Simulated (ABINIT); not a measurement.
Single-point calculation of Ga₂AsP

System: Ga₂AsP (R3m, 4 atoms in the cell).
Method: Kohn-Sham DFT of a periodic cell, LDA, JTH PAW LDA v2.0, no spin polarisation (ABINIT 10.8.3).

The structure derives from a Materials Project entry.

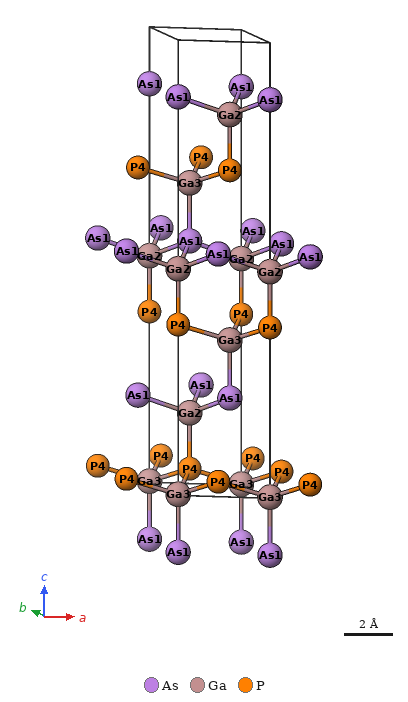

*The structure (ball-and-stick view of the cell 3 times as large as that of the calculation, set on its symmetry axes, seen slightly off an axis; bonded neighbours outside the cell are drawn too; atoms are numbered from 1 in the order of the input). An atom can appear more than once, as a periodic image.*

## Input
```
# Pseudopotentials
pp_dirpath "./"
pseudos "As.LDA_PW-JTH.xml, Ga.LDA_PW-JTH.xml, P.LDA_PW-JTH.xml"

# Structure
acell 3*1.0
rprim
     3.7135186427     2.1440009880    12.1268730782
    -3.7135186427     2.1440009880    12.1268730782
     0.0000000000    -4.2880019760    12.1268730782
ntypat 3
znucl 33 31 15
natom 4
typat 1 2 2 3
xred
     0.8750665300     0.8750665300     0.8750665300
     0.4975089600     0.4975089600     0.4975089600
     0.0024443000     0.0024443000     0.0024443000
     0.3749802200     0.3749802200     0.3749802200

# Plane-wave basis
ecut 15.0
pawecutdg 30.0

# k points
kptopt 1
ngkpt 6 6 6
nshiftk 1
shiftk 0.0 0.0 0.0

# Exchange and correlation
ixc 7

# Bands and occupations
nband 28
occopt 3
tsmear 0.00183747

# SCF cycle
nstep 100
tolvrs 1.0e-9

# Output
iomode 3
prtwf 0
prtden 0
prteig 0
prtebands 0
```

Run on 1 thread of Arm Neoverse V1, 112 GiB of memory available, shared host.

Launch command:
```bash
abinit run.abi > log 2>&1
```

## What the program printed
```
.Version 10.8.3 of ABINIT
 Symmetries : space group R3 m (#160); Bravais hR (rhombohedral)
================================================================================
 Values of the parameters that define the memory need of the present run
     intxc =       0    ionmov =       0      iscf =      17    lmnmax =      18
     lnmax =       6     mgfft =      48  mpssoang =       3    mqgrid =    3001
     natom =       4  nloc_mem =       2    nspden =       1   nspinor =       1
    nsppol =       1      nsym =       6    n1xccc =       1    ntypat =       3
    occopt =       3   xclevel =       1
       mpw =        1625          nfft =      110592          nkpt =          32
 PAW method is used; the additional fine FFT grid is defined by:
   mgfftf=        64    nfftf =    262144
================================================================================
================================================================================

--------------------------------------------------------------------------------
------------- Echo of variables that govern the present computation ------------
--------------------------------------------------------------------------------
 -outvars: echo values of preprocessed input variables --------
            acell      1.0000000000E+00  1.0000000000E+00  1.0000000000E+00 Bohr
              amu      7.49215900E+01  6.97230000E+01  3.09737620E+01
             ecut      1.50000000E+01 Hartree
              ixc           7
         kptrlatt        6    0    0      0    6    0      0    0    6
          kptrlen      4.45622237E+01
            natom           4
            nband          28
            ngfft          48      48      48
          ngfftdg          64      64      64
             nkpt          32
            nstep         100
             nsym           6
           ntypat           3
           occopt           3
        pawecutdg      3.00000000E+01 Hartree
           prtden           0
        prtebands           0
           prteig           0
            prtwf           0
            rprim      3.7135186427E+00  2.1440009880E+00  1.2126873078E+01
                      -3.7135186427E+00  2.1440009880E+00  1.2126873078E+01
                       0.0000000000E+00 -4.2880019760E+00  1.2126873078E+01
          spgroup         160
           tolvrs      1.00000000E-09
           tsmear      1.83747000E-03 Hartree
            typat      1  2  2  3
           useylm           1
           xangst     -3.2611031560E-16  2.1491878725E-16  1.6846601101E+01
                      -1.5505107186E-16  5.0714375611E-17  9.5779403118E+00
                      -1.0395425130E-19 -6.3571901553E-20  4.7057161552E-02
                      -5.8424298803E-17 -3.8014794736E-17  7.2190421762E+00
            xcart     -6.1625918332E-16  4.0613764721E-16  3.1835462233E+01
                      -2.9300406135E-16  9.5836280551E-17  1.8099684040E+01
                      -1.9644506458E-19 -1.2013348324E-19  8.8925147595E-02
                      -1.1040592383E-16 -7.1837550784E-17  1.3642012604E+01
             xred      8.7506653000E-01  8.7506653000E-01  8.7506653000E-01
                       4.9750896000E-01  4.9750896000E-01  4.9750896000E-01
                       2.4443000000E-03  2.4443000000E-03  2.4443000000E-03
                       3.7498022000E-01  3.7498022000E-01  3.7498022000E-01
            znucl       33.00000   31.00000   15.00000

================================================================================

 chkinp: Checking input parameters for consistency.

================================================================================
== DATASET  1 ==================================================================

--- !DatasetInfo
iteration_state: {dtset: 1, }
dimensions: {natom: 4, nkpt: 32, mband: 28, nsppol: 1, nspinor: 1, nspden: 1, mpw: 1625, }
cutoff_energies: {ecut:  15.0, pawecutdg:  30.0, }
electrons: {nelect:   4.60000000E+01, charge:   0.00000000E+00, occopt:   3.00000000E+00, tsmear:   1.83747000E-03, }
meta: {optdriver: 0, ionmov: 0, optcell: 0, iscf: 17, paral_kgb: 0, }
...

 Exchange-correlation functional for the present dataset will be:
  LDA: Perdew-Wang 92 LSD fit to Ceperley-Alder data - ixc=7
  J.P.Perdew and Y.Wang, PRB 45, 13244 (1992)

 Real(R)+Recip(G) space primitive vectors, cartesian coordinates (Bohr,Bohr^-1):
 R(1)=  3.7135186  2.1440010 12.1268731  G(1)=  0.1346432  0.0777363  0.0274872
 R(2)= -3.7135186  2.1440010 12.1268731  G(2)= -0.1346432  0.0777363  0.0274872
 R(3)=  0.0000000 -4.2880020 12.1268731  G(3)=  0.0000000 -0.1554726  0.0274872
 Unit cell volume ucvol=  5.7930953E+02 bohr^3
 Angles (23,13,12)=  3.35609262E+01  3.35609262E+01  3.35609262E+01 degrees

 Coarse grid specifications (used for wave-functions):

 getcut: wavevector=  0.0000  0.0000  0.0000  ngfft=  48  48  48
         ecut(hartree)=     15.000   => boxcut(ratio)=   2.14042

 Fine grid specifications (used for densities):

 getcut: wavevector=  0.0000  0.0000  0.0000  ngfft=  64  64  64
         ecut(hartree)=     30.000   => boxcut(ratio)=   2.01851

--- Pseudopotential description ------------------------------------------------
- pspini: atom type   1  psp file is ./As.LDA_PW-JTH.xml
 Pseudopotential format is: paw10
 basis_size (lnmax)=  6 (lmn_size= 18), orbitals=   0   0   1   1   2   2
 Spheres core radius: rc_sph= 2.10391912
 Shapefunction is BESSEL type: shapef(r,l)=aa(1,l)*jl(q(1,l)*r)+aa(2,l)*jl(q(2,l)*r)
 Radius for shape functions =  1.70360438
 Compensation charge density is not taken into account in XC energy/potential

- pspini: atom type   2  psp file is ./Ga.LDA_PW-JTH.xml
 Pseudopotential format is: paw10
 basis_size (lnmax)=  6 (lmn_size= 18), orbitals=   0   0   1   1   2   2
 Spheres core radius: rc_sph= 2.10359248
 Shapefunction is BESSEL type: shapef(r,l)=aa(1,l)*jl(q(1,l)*r)+aa(2,l)*jl(q(2,l)*r)
 Radius for shape functions =  1.80829011
 Compensation charge density is not taken into account in XC energy/potential

- pspini: atom type   3  psp file is ./P.LDA_PW-JTH.xml
 Pseudopotential format is: paw10
 basis_size (lnmax)=  4 (lmn_size=  8), orbitals=   0   0   1   1
 Spheres core radius: rc_sph= 1.60765221
 Shapefunction is SIN type: shapef(r)=[sin(pi*r/rshp)/(pi*r/rshp)]**2
 Radius for shape functions =  1.60765221
 Compensation charge density is not taken into account in XC energy/potential

   3.05607931E+03                                ecore*ucvol(ha*bohr**3)
--------------------------------------------------------------------------------

================================================================================

--- !BeginCycle
iteration_state: {dtset: 1, }
solver: {iscf: 17, nstep: 100, nline: 4, wfoptalg: 10, }
tolerances: {tolvrs: 1.00E-09, }
...

     iter   Etot(hartree)      deltaE(h)  residm     nres2
 ETOT  1  -279.12399156481    -2.791E+02 1.637E-01 8.912E+00
 ETOT  2  -279.49645336228    -3.725E-01 1.878E-02 1.143E+00
 ETOT  3  -279.49463992500     1.813E-03 1.054E-02 2.068E-01
 ETOT  4  -279.49421834915     4.216E-04 1.245E-03 1.457E-02
 ETOT  5  -279.49427014665    -5.180E-05 5.589E-04 6.268E-03
 ETOT  6  -279.49426486615     5.281E-06 2.627E-04 1.270E-03
 ETOT  7  -279.49426929813    -4.432E-06 1.864E-04 1.677E-04
 ETOT  8  -279.49426932301    -2.488E-08 6.578E-05 2.913E-05
 ETOT  9  -279.49426934566    -2.266E-08 6.629E-05 4.267E-06
 ETOT 10  -279.49426935528    -9.618E-09 5.115E-05 9.347E-07
 ETOT 11  -279.49426936623    -1.094E-08 2.487E-05 2.028E-07
 ETOT 12  -279.49426936654    -3.142E-10 3.712E-05 5.512E-08
 ETOT 13  -279.49426936640     1.370E-10 1.685E-05 4.953E-09
 ETOT 14  -279.49426936641    -7.844E-12 2.528E-05 2.299E-09
 ETOT 15  -279.49426936640     5.343E-12 1.094E-05 2.055E-10

 At SCF step   15       nres2   =  2.05E-10 < tolvrs=  1.00E-09 =>converged.

 Cartesian components of stress tensor (hartree/bohr^3)
  sigma(1 1)=  8.86777919E-05  sigma(3 2)=  0.00000000E+00
  sigma(2 2)=  8.86777920E-05  sigma(3 1)=  0.00000000E+00
  sigma(3 3)=  9.25596986E-05  sigma(2 1)=  0.00000000E+00

--- !ResultsGS
iteration_state: {dtset: 1, }
comment   : Summary of ground state results
lattice_vectors:
- [  3.7135186,   2.1440010,  12.1268731, ]
- [ -3.7135186,   2.1440010,  12.1268731, ]
- [  0.0000000,  -4.2880020,  12.1268731, ]
lattice_lengths: [  12.86266,   12.86266,   12.86266, ]
lattice_angles: [ 33.561,  33.561,  33.561, ] # degrees, (23, 13, 12)
lattice_volume:   5.7930953E+02
convergence: {deltae:  5.343E-12, res2:  2.055E-10, residm:  1.094E-05, diffor: null, }
etotal    :  -2.79494269E+02
entropy   :   0.00000000E+00
fermie    :   1.89908138E-01
cartesian_stress_tensor: # hartree/bohr^3
- [  8.86777919E-05,   0.00000000E+00,   0.00000000E+00, ]
- [  0.00000000E+00,   8.86777920E-05,   0.00000000E+00, ]
- [  0.00000000E+00,   0.00000000E+00,   9.25596986E-05, ]
pressure_GPa:  -2.6471E+00
xred      :
- [  8.7507E-01,   8.7507E-01,   8.7507E-01, As]
- [  4.9751E-01,   4.9751E-01,   4.9751E-01, Ga]
- [  2.4443E-03,   2.4443E-03,   2.4443E-03, Ga]
- [  3.7498E-01,   3.7498E-01,   3.7498E-01,  P]
cartesian_forces: # hartree/bohr
- [  3.70356856E-21,  -1.15442742E-20,   6.88111014E-05, ]
- [  1.18195617E-20,  -7.95315945E-21,   3.55411089E-04, ]
- [ -3.62391841E-21,   2.53572997E-20,  -2.85092692E-04, ]
- [ -1.18992118E-20,  -5.85986601E-21,  -1.39129499E-04, ]
force_length_stats: {min:   6.88111014E-05, max:   3.55411089E-04, mean:   2.12111095E-04, }
...

 Integrated electronic density in atomic spheres:
 ------------------------------------------------
 Atom  Sphere_radius  Integrated_density
    1        2.10392         12.74472595
    2        2.10359         11.11215108
    3        2.10359         11.08415701
    4        1.60765          1.57774823

================================================================================

 ----iterations are completed or convergence reached----

 Mean square residual over all n,k,spin=   21.287E-09; max=  10.944E-06
 reduced coordinates (array xred) for    4 atoms
       0.875066530000      0.875066530000      0.875066530000
       0.497508960000      0.497508960000      0.497508960000
       0.002444300000      0.002444300000      0.002444300000
       0.374980220000      0.374980220000      0.374980220000
 rms dE/dt=  2.9186E-03; max dE/dt=  3.4360E-03; dE/dt below (all hartree)
    1      -0.000855787433     -0.000855787433     -0.000855787433
    2      -0.004331349109     -0.004331349109     -0.004331349109
    3       0.003435958948      0.003435958948      0.003435958948
    4       0.001665881832      0.001665881832      0.001665881832

 cartesian coordinates (angstrom) at end:
    1     -0.00000000000000     0.00000000000000    16.84660110077043
    2     -0.00000000000000     0.00000000000000     9.57794031178310
    3     -0.00000000000000    -0.00000000000000     0.04705716155161
    4     -0.00000000000000    -0.00000000000000     7.21904217616361

 cartesian forces (hartree/bohr) at end:
    1      0.00000000000000    -0.00000000000000     0.00006881110136
    2      0.00000000000000    -0.00000000000000     0.00035541108912
    3     -0.00000000000000     0.00000000000000    -0.00028509269175
    4     -0.00000000000000    -0.00000000000000    -0.00013912949873
 frms,max,avg= 1.3895049E-04 3.5541109E-04   0.000E+00  0.000E+00  1.758E-06 h/b

 cartesian forces (eV/Angstrom) at end:
    1      0.00000000000000    -0.00000000000000     0.00353840909989
    2      0.00000000000000    -0.00000000000000     0.01827597301893
    3     -0.00000000000000     0.00000000000000    -0.01466005564225
    4     -0.00000000000000    -0.00000000000000    -0.00715432647658
 frms,max,avg= 7.1451216E-03 1.8275973E-02   0.000E+00  0.000E+00  9.042E-05 e/A
 length scales=  1.000000000000  1.000000000000  1.000000000000 bohr
              =  0.529177210544  0.529177210544  0.529177210544 angstroms
 Fermi (or HOMO) energy (hartree) =   0.18991   Average Vxc (hartree)=  -0.34599
 Eigenvalues (hartree) for nkpt=  32  k points:
 kpt#   1, nband= 28, wtk=  0.00463, kpt=  0.0000  0.0000  0.0000 (reduced coord)
  -1.11646   -1.11628   -1.11628   -1.11595   -1.11595   -0.37626   -0.37405   -0.37405
  -0.37149   -0.37149   -0.37049   -0.36866   -0.36866   -0.36603   -0.36603   -0.29328
  -0.22180   -0.07458    0.12702    0.12702    0.17087    0.17457    0.17457    0.20353
   0.21422    0.30707    0.30707    0.31036
      occupation numbers for kpt#   1
   2.00000    2.00000    2.00000    2.00000    2.00000    2.00000    2.00000    2.00000
   2.00000    2.00000    2.00000    2.00000    2.00000    2.00000    2.00000    2.00000
   2.00000    2.00000    2.00000    2.00000    1.99994    1.99953    1.99953    0.00121
   0.00000    0.00000    0.00000    0.00000
 prteigrs : prtvol=0 or 1, do not print more k-points.

--- !EnergyTerms
iteration_state     : {dtset: 1, }
comment             : Components of total free energy in Hartree
kinetic             :  1.64587768219750E+01
hartree             :  9.44209478687048E+01
xc                  : -7.66345511911328E+00
Ewald energy        : -1.42373258125813E+02
psp_core            :  5.27538242403064E+00
local_psp           : -2.46728868265786E+02
PAW spherical_terms :  1.11620109099808E+00
internal            : -2.79494273305004E+02
'-kT*entropy'       : -1.96286291698610E-07
total_energy        : -2.79494273501290E+02
total_energy_eV     : -7.60542662978346E+03
...

--- !EnergyTermsDC
iteration_state     : {dtset: 1, }
comment             : '"Double-counting" decomposition of free energy'
band_energy         : -1.89038057125975E+01
Ewald energy        : -1.42373258125813E+02
psp_core            :  5.27538242403064E+00
xc_dc               : -9.27554949157047E+01
PAW spherical_terms : -3.07370928400335E+01
internal            : -2.79494269170119E+02
'-kT*entropy'       : -1.96286291698610E-07
total_energy_dc     : -2.79494269366405E+02
total_energy_dc_eV  : -7.60542651726750E+03
...

--- !EnergyTermsWithPAWCore
iteration_state     : {dtset: 1, }
comment             : 'Components of total free energy, including PAW core contributions'
Total energy        : -6.48151782825922E+03
Total energy DC     : -6.48151782412434E+03
Total energy (eV)   : -1.76371085084974E+05
Total energy DC (eV): -1.76371084972458E+05
...

 Cartesian components of stress tensor (hartree/bohr^3)
  sigma(1 1)=  8.86777919E-05  sigma(3 2)=  0.00000000E+00
  sigma(2 2)=  8.86777920E-05  sigma(3 1)=  0.00000000E+00
  sigma(3 3)=  9.25596986E-05  sigma(2 1)=  0.00000000E+00

-Cartesian components of stress tensor (GPa)         [Pressure= -2.6471E+00 GPa]
- sigma(1 1)=  2.60899071E+00  sigma(3 2)=  0.00000000E+00
- sigma(2 2)=  2.60899071E+00  sigma(3 1)=  0.00000000E+00
- sigma(3 3)=  2.72320035E+00  sigma(2 1)=  0.00000000E+00

== END DATASET(S) ==============================================================
================================================================================

 -outvars: echo values of variables after computation  --------
            acell      1.0000000000E+00  1.0000000000E+00  1.0000000000E+00 Bohr
           etotal     -2.7949426937E+02
            fcart      3.7035685590E-21 -1.1544274247E-20  6.8811101365E-05
                       1.1819561689E-20 -7.9531594533E-21  3.5541108912E-04
                      -3.6239184119E-21  2.5357299711E-20 -2.8509269175E-04
                      -1.1899211836E-20 -5.8598660107E-21 -1.3912949873E-04
            rprim      3.7135186427E+00  2.1440009880E+00  1.2126873078E+01
                      -3.7135186427E+00  2.1440009880E+00  1.2126873078E+01
                       0.0000000000E+00 -4.2880019760E+00  1.2126873078E+01
           strten      8.8677791938E-05  8.8677791968E-05  9.2559698649E-05
                       0.0000000000E+00  0.0000000000E+00  0.0000000000E+00
           xangst     -3.2611031560E-16  2.1491878725E-16  1.6846601101E+01
                      -1.5505107186E-16  5.0714375611E-17  9.5779403118E+00
                      -1.0395425130E-19 -6.3571901553E-20  4.7057161552E-02
                      -5.8424298803E-17 -3.8014794736E-17  7.2190421762E+00
             xred      8.7506653000E-01  8.7506653000E-01  8.7506653000E-01
                       4.9750896000E-01  4.9750896000E-01  4.9750896000E-01
                       2.4443000000E-03  2.4443000000E-03  2.4443000000E-03
                       3.7498022000E-01  3.7498022000E-01  3.7498022000E-01
 Calculation completed.
```

## Key numbers

| quantity | value |
| --- | --- |
| outcome | converged |
| space group (tolerance 0.01 Å) | R3m (160) |
| electrons treated | 46 |
| free energy | −7605.4265 eV |
| Fermi energy | 5.168 eV |
| gap on the k-point mesh | 0.79 eV |
| pressure | −2.65 GPa |
| largest force (length of the vector) | 0.018 eV/Å |
| wall time | 2.3 min |
| peak memory | 0.18 GiB |

## Remarks

Points of doubt noted for this run: cutoff too low for stress.
